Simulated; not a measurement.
# V_Br(1) in BaBr₂ by PBEsol and r²SCAN

A Br vacancy (V_Br(1)) in BaBr₂ (Pnma), in a supercell of 72 atoms, run with PBEsol and with r²SCAN, both on PBEsol geometries, the first with 2 × 2 × 2 k-points, the second with 1 × 1 × 1 k-points. Chemical potentials are those of the pure elements in each functional. For Br this is the Br-rich limit, where the defect costs the most; other conditions shift all charge states alike. Each panel has its own valence edge at zero. The table lists the levels that lie inside the gap in both.

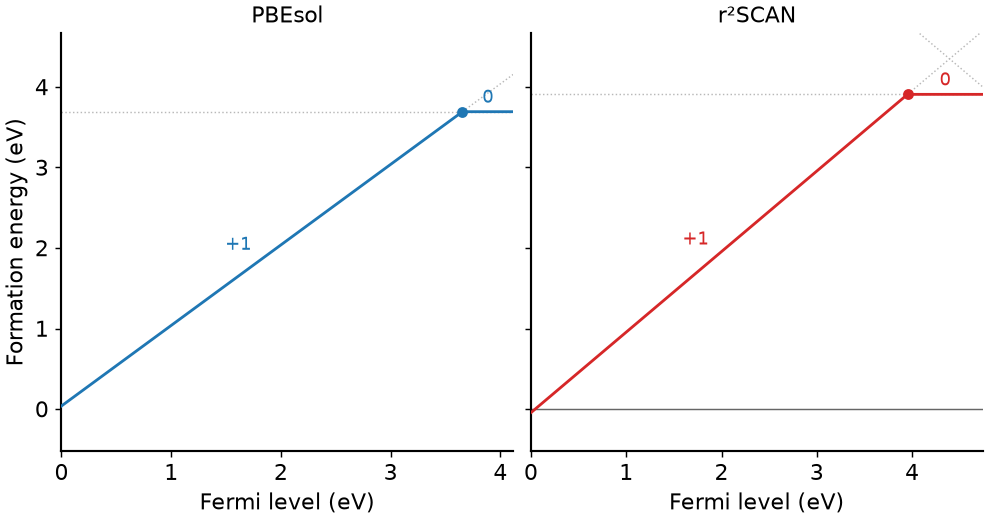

| level above the valence edge (eV) | PBEsol | r²SCAN |
| --- | --- | --- |
| ε(+1/0) | 3.65 | 3.95 |
| gap | 4.12 | 4.74 |

The gap opens from 4.12 eV in PBEsol to 4.74 eV in r²SCAN. Through the gap the lowest state goes +1 → 0 in both. ε(+1/0) moves up by 0.30 eV, counted from each one's valence edge. Under these conditions the neutral defect costs 3.69 eV in PBEsol and 3.91 eV in r²SCAN. The k-points differ too, so differences of a tenth of an eV needn't come from the functional. Charge states from +1 to −1 were run. Charges whose carriers would sit in a band of the host aren't drawn. Dotted lines continue the other charge states. Whether BaBr₂ takes this structure at room conditions isn't tested here.

Unless a measurement is named, the values are calculated.

Measured cost of this study's runs, whether or not they are used above, all on 8 threads of Arm Neoverse N1, shared host:

| run | level | formula | atoms | charge | k-mesh | cutoff | runs | wall time |
| --- | --- | --- | --- | --- | --- | --- | --- | --- |
| SCF | PBEsol | BaBr2 | 12 to 72 | 0 | 1×1×1 to 4×6×3 | 420 eV | 3 | 11 to 21 s each |
| relaxation of atoms | PBEsol | BaBr2; Ba24Br47 | 36 to 72 | -1 to +1 | 1×1×1 to 2×1×1 | 420 eV | 5 | 24 s to 4.5 min each |
| relaxation of atoms | PBEsol, spin-polarised | Ba24Br47 | 71 | -1 to 0 | 1×1×1 | 420 eV | 2 | 6 to 6.2 min each |
| SCF and bands | PBEsol | BaBr2 | 12 | 0 | 4×6×3 | 420 eV | 2 | 78 to 82 s each |
| SCF, from a saved state | PBEsol | Ba24Br47 | 71 | -1 to +1 | 2×2×2 | 420 eV | 2 | 4.7 to 5.2 min each |
| SCF, from a saved state | PBEsol, spin-polarised | Ba24Br47 | 71 | 0 | 2×2×2 | 420 eV | 3 | 11 to 12 min each |
| SCF and fields at the nuclei, from a saved state | PBEsol, spin-polarised | Ba24Br47 | 71 | -1 to 0 | 2×2×2 | 420 eV | 2 | 9.4 to 10 min each |
| place-levels (post-processing) | PBEsol | Ba24Br47 | 71 | 0 | – | – | 1 | 1 s |
| SCF | r2SCAN | Ba24Br47 | 71 | -1 to +1 | 1×1×1 | 500 eV | 2 | 2.1 min each |
| SCF | r2SCAN, spin-polarised | Ba24Br47 | 71 | -1 to 0 | 1×1×1 | 500 eV | 2 | 5 to 6.1 min each |
| SCF and bands | r2SCAN | BaBr2 | 12 | 0 | 2×3×1 | 500 eV | 1 | 4.5 min |
| place-levels (post-processing) | r2SCAN | Ba24Br47 | 71 | 0 | – | – | 1 | 0.44 s |

Each time is that of one step. Some steps read the files of earlier runs, which need not all be listed here.
